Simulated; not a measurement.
# CH₃FOSe: single points with varied inputs

Aim: run CH₃FOSe under a spread of inputs, and see what each costs and gives.

Method: the settings change from run to run; program: unnamed code, Gaussian basis.

### 1 The molecule

The structure was relaxed beforehand with PBE0-D4 in a triple-zeta def2 set.

SMILES `OC(F)[SeH]`, 7 atoms, charge 0, spin multiplicity 1.

Atoms are counted from 1 here; the program's logs count them from 0.

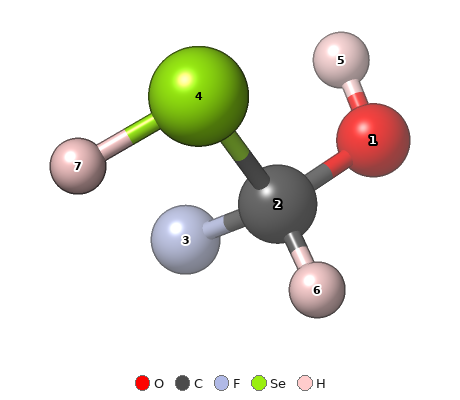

The geometry (oxygen red, carbon dark grey, fluorine light blue, selenium green, hydrogen pink); atoms are numbered from 1 in the order of the file.

### 2 HSE06/x2c-TZVPPall

Set apart from the defaults: charge -1, multiplicity 2, relativity set to none.

The input, in.yaml:

```yaml
crystal:
  periodic: [false, false, false]
  atoms:
    - {symbol: O, position_ang: [-0.154530, -0.620521, 1.346836]}
    - {symbol: C, position_ang: [-0.059159, 0.276156, 0.332286]}
    - {symbol: F, position_ang: [-1.285500, 0.553974, -0.209320]}
    - {symbol: Se, position_ang: [1.116050, -0.429237, -1.098018]}
    - {symbol: H, position_ang: [-0.433950, -1.471585, 0.987128]}
    - {symbol: H, position_ang: [0.348410, 1.201991, 0.735310]}
    - {symbol: H, position_ang: [0.529878, 0.421224, -2.139922]}
basis:
  gaussian: {orbitals: x2c-TZVPPall}
total_charge: -1
magnetization: {spin_polarized: true, initial_magnetization: 1}
hamiltonian: {xc: {name: HSE06}, pseudopotentials: {relativity: none}}
output: {forces: true}
```

Launch:

```sh
$ dft run in.yaml --threads 2 --pin off --events-out ev --progress --plain --max-ram 4352MiB
```

The log of the run:

```text
Functional definition: HSE06
  name "HSE06"
  cite "Heyd, Scuseria & Ernzerhof, J. Chem. Phys. 118, 8207 (2003) doi:10.1063/1.1564060"
  cite "Krukau, Vydrov, Izmaylov & Scuseria, J. Chem. Phys. 125, 224106 (2006) doi:10.1063/1.2404663"
  cite "Heyd & Scuseria, J. Chem. Phys. 120, 7274 (2004) doi:10.1063/1.1668634"
  cite "Ernzerhof & Perdew, J. Chem. Phys. 109, 3313 (1998) doi:10.1063/1.476928"
  cite "Perdew, Burke & Ernzerhof, Phys. Rev. Lett. 77, 3865 (1996) doi:10.1103/PhysRevLett.77.3865"
  parent pbe
  parameter a = 0.25
  parameter omega = 0.11/bohr
  # The whole range is PBE's own exchange, as in plane waves. The composition of these papers is wPBEh.
  exchange = pbe_x - a*pbe_x_sr(omega) + a*exact_x_sr(omega)
  correlation = pbe_c
1084 factors; their error is unknown
82 factors; integrals over basis functions are off by at most 5.2e-7 eV
mean field evaluation 1: about -70816.7886 eV, gradient 2.2e1 eV
mean field evaluation 2: about -70814.5369 eV, gradient 3.4e1 eV
mean field evaluation 4: about -70818.8128 eV, gradient 1.3e0 eV
mean field evaluation 8: about -70818.8191 eV, gradient 6.3e-2 eV
mean field evaluation 16: about -70819.1245 eV, gradient 1.2e-3 eV
mean field -70819.12453610 eV, -2602.5548237751 hartree, gradient 7.6e-5 eV, S^2 0.753688; 3 other end points of the search recorded, 0 dependent functions left out
the calculation of the forces begins
reference -70819.12457208 eV, -2602.5548250971 hartree; 31, 30 occupied and 152, 153 virtual orbitals, 1084 factors
WARN: the results are in doubt because the basis set is contracted for relativity, which is off
Total energy: -70819.12457208 eV, -2602.5548250971 hartree
Atom 0 at    -0.154530    -0.620521     1.346836 Å, force    -0.251871     0.984861     0.724882 eV/Å
Atom 1 at    -0.059159     0.276156     0.332286 Å, force     0.177981     0.478444     0.053283 eV/Å
Atom 2 at    -1.285500     0.553974    -0.209320 Å, force    -1.217649     0.331190    -0.028893 eV/Å
Atom 3 at     1.116050    -0.429237    -1.098018 Å, force     1.893530    -2.199887    -0.164293 eV/Å
Atom 4 at    -0.433950    -1.471585     0.987128 Å, force     0.268693    -0.841993    -0.606313 eV/Å
Atom 5 at     0.348410     1.201991     0.735310 Å, force    -0.011209     0.097576     0.116630 eV/Å
Atom 6 at     0.529878     0.421224    -2.139922 Å, force    -0.859475     1.149808    -0.095296 eV/Å
Dipole moment:    -0.092021     0.165690     0.099914 e Å
In doubt: the basis set is contracted for relativity, which is off
```

Run time: 36 s. Hardware: 2 threads of AMD EPYC, shared host; peak memory 0.59 GiB.

Largest force 2.907 eV/Å, ⟨S²⟩ 0.754. The log holds a warning on this run.

### 3 B2GP-PLYP/ANO-RCC-VTZP

This run has unrestricted orbitals, atoms shaken by 0.15 Å, the search for lower states set to full.

The input, in.yaml:

```yaml
crystal:
  periodic: [false, false, false]
  atoms:
    - {symbol: O, position_ang: [-0.097055, -0.523790, 1.368072]}
    - {symbol: C, position_ang: [0.181372, 0.135134, 0.763381]}
    - {symbol: F, position_ang: [-1.180077, 0.444760, -0.094830]}
    - {symbol: Se, position_ang: [1.285997, -0.528516, -0.830618]}
    - {symbol: H, position_ang: [-0.512952, -1.348342, 0.945061]}
    - {symbol: H, position_ang: [0.424783, 1.187694, 0.602637]}
    - {symbol: H, position_ang: [0.659034, 0.597604, -2.286912]}
basis:
  gaussian: {orbitals: ANO-RCC-VTZP}
magnetization: {spin_polarized: true, initial_magnetization: 0}
hamiltonian: {xc: {name: B2GP-PLYP}}
scf: {lower_state_search: full}
```

Same command.

The log of the run:

```text
Functional definition: B2GP-PLYP
  name "B2GP-PLYP"
  cite "Karton, Tarnopolsky, Lamère, Schatz & Martin, J. Phys. Chem. A 112, 12868 (2008) doi:10.1021/jp801805p"
  cite "Becke, Phys. Rev. A 38, 3098 (1988) doi:10.1103/PhysRevA.38.3098"
  cite "Lee, Yang & Parr, Phys. Rev. B 37, 785 (1988) doi:10.1103/PhysRevB.37.785"
  parameter a = 0.65
  parameter c = 0.36
  exchange = (1 - a)*b88_x + a*exact_x
  correlation = (1 - c)*lyp_c + c*(mp2_os + mp2_ss)
1083 factors; integrals over basis functions are off by at most 1.1e-3 eV
mean field evaluation 1: about -71932.4245 eV, gradient 3.4e1 eV
mean field evaluation 2: about -71932.4978 eV, gradient 3.4e1 eV
mean field evaluation 4: about -71936.0792 eV, gradient 4.6e0 eV
mean field evaluation 8: about -71936.1521 eV, gradient 3.8e-1 eV
mean field evaluation 16: about -71936.1531 eV, gradient 3.8e-4 eV
mean field evaluation 32: about -71934.9153 eV, gradient 6.0e0 eV
mean field -71936.15307148 eV, -2643.6048653010 hartree, gradient 4.8e-6 eV, S^2 0.000000; 2 other end points of the search recorded, 0 dependent functions left out
12 core orbitals not correlated: weight in the atoms' cores, before any rotation towards them, 1.000 or more for the frozen orbitals, at most 0.000 for the correlated occupied ones
reference -71936.15320495 eV, -2643.6048702061 hartree; 18, 18 occupied and 145, 145 virtual orbitals, 1083 factors
second order -27.80059940 eV of doubles, -0.00000000 eV of singles
Total energy: -71946.16142074 eV, -2643.9726653523 hartree
Relativity: scalar
```

Run time: 97 s. Hardware: 2 threads of AMD EPYC, shared host; peak memory 0.65 GiB.

⟨S²⟩ 0.000.

### 4 SPW92/def2-mTZVPP

Options: multiplicity 3, atoms shaken by 0.15 Å.

The input, in.yaml:

```yaml
crystal:
  periodic: [false, false, false]
  atoms:
    - {symbol: O, position_ang: [-0.351814, -0.470500, 1.494504]}
    - {symbol: C, position_ang: [-0.178836, 0.261335, 0.381343]}
    - {symbol: F, position_ang: [-0.956909, 0.620512, -0.290448]}
    - {symbol: Se, position_ang: [1.170471, -0.560646, -1.548946]}
    - {symbol: H, position_ang: [-0.213305, -1.639083, 0.698593]}
    - {symbol: H, position_ang: [0.375570, 1.255230, 0.885925]}
    - {symbol: H, position_ang: [0.545311, 0.396300, -2.016385]}
basis:
  gaussian: {orbitals: def2-mTZVPP}
magnetization: {spin_polarized: true, initial_magnetization: 2}
hamiltonian: {xc: {name: SPW92}}
output: {forces: true}
```

Launched as before.

The log of the run:

```text
Functional definition: SPW92
  name "SPW92"
  cite "Dirac, Proc. Camb. Phil. Soc. 26, 376 (1930) doi:10.1017/S0305004100016108"
  cite "Slater, Phys. Rev. 81, 385 (1951) doi:10.1103/PhysRev.81.385"
  cite "Perdew & Wang, Phys. Rev. B 45, 13244 (1992) doi:10.1103/PhysRevB.45.13244"
  exchange = slater_x
  correlation = pw_c
1031 factors; their error is unknown
mean field evaluation 1: about -71048.0746 eV, gradient 4.7e1 eV
mean field evaluation 2: about -70956.7783 eV, gradient 1.3e2 eV
mean field evaluation 4: about -71055.8191 eV, gradient 1.7e1 eV
mean field evaluation 8: about -71057.2876 eV, gradient 5.9e0 eV
mean field evaluation 16: about -71057.6433 eV, gradient 7.7e-3 eV
mean field evaluation 32: about -71057.3967 eV, gradient 3.8e0 eV
mean field evaluation 64: about -71056.7992 eV, gradient 1.6e0 eV
mean field -71057.60861160 eV, -2611.3189518994 hartree, gradient 4.0e-6 eV, S^2 2.006421; 8 other end points of the search recorded, 0 dependent functions left out
the calculation of the forces begins
reference -71057.60863863 eV, -2611.3189528927 hartree; 31, 29 occupied and 87, 89 virtual orbitals, 1031 factors
Total energy: -71057.60863863 eV, -2611.3189528927 hartree
Atom 0 at    -0.351814    -0.470500     1.494504 Å, force    -0.164897    -1.916152    -4.576699 eV/Å
Atom 1 at    -0.178836     0.261335     0.381343 Å, force    16.173164    -2.560982    16.806876 eV/Å
Atom 2 at    -0.956909     0.620512    -0.290448 Å, force   -16.876228     5.968078   -12.963477 eV/Å
Atom 3 at     1.170471    -0.560646    -1.548946 Å, force     5.341053    -7.871150     3.601572 eV/Å
Atom 4 at    -0.213305    -1.639083     0.698593 Å, force    -0.083030     0.472595     1.772723 eV/Å
Atom 5 at     0.375570     1.255230     0.885925 Å, force     0.396169    -1.446368    -1.046546 eV/Å
Atom 6 at     0.545311     0.396300    -2.016385 Å, force    -4.786230     7.353979    -3.594448 eV/Å
Dipole moment:    -0.094809     0.282635    -0.376044 e Å
```

It took 16 s on 2 threads of AMD EPYC, shared host; peak memory 0.26 GiB.

Largest force 23.465 eV/Å, dipole 2.30 D, ⟨S²⟩ 2.006.

### 5 PBE0/def2-mTZVPP

Options: unrestricted orbitals.

The input, in.yaml:

```yaml
crystal:
  periodic: [false, false, false]
  atoms:
    - {symbol: O, position_ang: [-0.154530, -0.620521, 1.346836]}
    - {symbol: C, position_ang: [-0.059159, 0.276156, 0.332286]}
    - {symbol: F, position_ang: [-1.285500, 0.553974, -0.209320]}
    - {symbol: Se, position_ang: [1.116050, -0.429237, -1.098018]}
    - {symbol: H, position_ang: [-0.433950, -1.471585, 0.987128]}
    - {symbol: H, position_ang: [0.348410, 1.201991, 0.735310]}
    - {symbol: H, position_ang: [0.529878, 0.421224, -2.139922]}
basis:
  gaussian: {orbitals: def2-mTZVPP}
magnetization: {spin_polarized: true, initial_magnetization: 0}
hamiltonian: {xc: {name: PBE0}}
output: {forces: true}
```

Launched as before.

The log of the run:

```text
Functional definition: PBE0
  name "PBE0"
  cite "Adamo & Barone, J. Chem. Phys. 110, 6158 (1999) doi:10.1063/1.478522"
  cite "Perdew, Burke & Ernzerhof, Phys. Rev. Lett. 77, 3865 (1996) doi:10.1103/PhysRevLett.77.3865"
  parent pbe
  parameter a = 0.25
  parameter kappa = 0.804
  parameter beta = 0.06672455060314922
  exchange = (1 - a)*pbe_x(kappa = kappa, mu = beta*pi^2/3) + a*exact_x
  correlation = pbe_c(beta = beta)
1073 factors; integrals over basis functions are off by at most 1.0e-3 eV
mean field evaluation 1: about -71184.6469 eV, gradient 3.2e1 eV
mean field evaluation 2: about -71181.2948 eV, gradient 4.4e1 eV
mean field evaluation 4: about -71187.6991 eV, gradient 1.8e0 eV
mean field evaluation 8: about -71187.7145 eV, gradient 1.6e-1 eV
mean field evaluation 16: about -71187.7145 eV, gradient 8.6e-5 eV
mean field -71187.71452531 eV, -2616.1002560391 hartree, gradient 8.6e-5 eV, S^2 0.000000; 0 other end points of the search recorded, 0 dependent functions left out
the calculation of the forces begins
reference -71187.71454525 eV, -2616.1002567719 hartree; 30, 30 occupied and 88, 88 virtual orbitals, 1073 factors
Total energy: -71187.71454525 eV, -2616.1002567719 hartree
Atom 0 at    -0.154530    -0.620521     1.346836 Å, force     0.002799    -0.040779     0.072372 eV/Å
Atom 1 at    -0.059159     0.276156     0.332286 Å, force     0.092353     0.049571     0.042182 eV/Å
Atom 2 at    -1.285500     0.553974    -0.209320 Å, force    -0.116259     0.040145    -0.058628 eV/Å
Atom 3 at     1.116050    -0.429237    -1.098018 Å, force     0.040098    -0.011897    -0.088936 eV/Å
Atom 4 at    -0.433950    -1.471585     0.987128 Å, force    -0.011306    -0.026950     0.003700 eV/Å
Atom 5 at     0.348410     1.201991     0.735310 Å, force    -0.015909     0.009373     0.011286 eV/Å
Atom 6 at     0.529878     0.421224    -2.139922 Å, force     0.008225    -0.019463     0.018024 eV/Å
Dipole moment:     0.032560    -0.037408    -0.067821 e Å
```

Wall time 16 s (2 threads of AMD EPYC, shared host); peak memory 0.35 GiB.

Largest force 0.136 eV/Å, dipole 0.40 D, ⟨S²⟩ 0.000.

### 6 SPW92/STO-3G

Options: multiplicity 3, atoms shaken by 0.08 Å.

The input, in.yaml:

```yaml
crystal:
  periodic: [false, false, false]
  atoms:
    - {symbol: O, position_ang: [-0.081537, -0.652938, 1.171495]}
    - {symbol: C, position_ang: [-0.043640, 0.267829, 0.330078]}
    - {symbol: F, position_ang: [-1.201948, 0.473600, -0.164174]}
    - {symbol: Se, position_ang: [0.960146, -0.375963, -1.212314]}
    - {symbol: H, position_ang: [-0.580854, -1.424363, 1.006220]}
    - {symbol: H, position_ang: [0.182917, 1.107792, 0.737475]}
    - {symbol: H, position_ang: [0.564785, 0.492821, -2.267373]}
basis:
  gaussian: {orbitals: STO-3G}
magnetization: {spin_polarized: true, initial_magnetization: 2}
hamiltonian: {xc: {name: SPW92}}
output: {forces: true}
```

Launched as before.

The log of the run:

```text
Functional definition: SPW92
  name "SPW92"
  cite "Dirac, Proc. Camb. Phil. Soc. 26, 376 (1930) doi:10.1017/S0305004100016108"
  cite "Slater, Phys. Rev. 81, 385 (1951) doi:10.1103/PhysRev.81.385"
  cite "Perdew & Wang, Phys. Rev. B 45, 13244 (1992) doi:10.1103/PhysRevB.45.13244"
  exchange = slater_x
  correlation = pw_c
448 factors; integrals over basis functions are off by at most 3.4e-5 eV
mean field evaluation 1: about -70237.9224 eV, gradient 1.5e1 eV
mean field evaluation 2: about -70235.4559 eV, gradient 2.1e1 eV
mean field evaluation 4: about -70238.5563 eV, gradient 8.7e0 eV
mean field evaluation 8: about -70239.9109 eV, gradient 1.7e-1 eV
mean field evaluation 16: about -70239.8734 eV, gradient 7.6e-5 eV
mean field evaluation 32: about -70238.9097 eV, gradient 1.7e0 eV
mean field -70239.87336519 eV, -2581.2677358747 hartree, gradient 7.6e-5 eV, S^2 2.001013; 6 other end points of the search recorded, 0 dependent functions left out
the calculation of the forces begins
reference -70239.87338274 eV, -2581.2677365196 hartree; 31, 29 occupied and 5, 7 virtual orbitals, 448 factors
Total energy: -70239.87338274 eV, -2581.2677365196 hartree
Atom 0 at    -0.081537    -0.652938     1.171495 Å, force     4.196904    -4.540789     9.990730 eV/Å
Atom 1 at    -0.043640     0.267829     0.330078 Å, force    -1.310414     5.050865     1.179864 eV/Å
Atom 2 at    -1.201948     0.473600    -0.164174 Å, force    -9.006374     1.285283    -5.659354 eV/Å
Atom 3 at     0.960146    -0.375963    -1.212314 Å, force     6.630107    -6.684404    -7.694624 eV/Å
Atom 4 at    -0.580854    -1.424363     1.006220 Å, force    -2.626472    -4.266626    -2.047708 eV/Å
Atom 5 at     0.182917     1.107792     0.737475 Å, force     3.316005     7.495841     4.397722 eV/Å
Atom 6 at     0.564785     0.492821    -2.267373 Å, force    -1.199756     1.659829    -0.166632 eV/Å
Dipole moment:    -0.347506     0.000484    -0.044003 e Å
```

Wall time 3.8 s (2 threads of AMD EPYC, shared host).

Largest force 12.159 eV/Å, dipole 1.68 D, ⟨S²⟩ 2.001.

(Continued in part 2 of 2.)
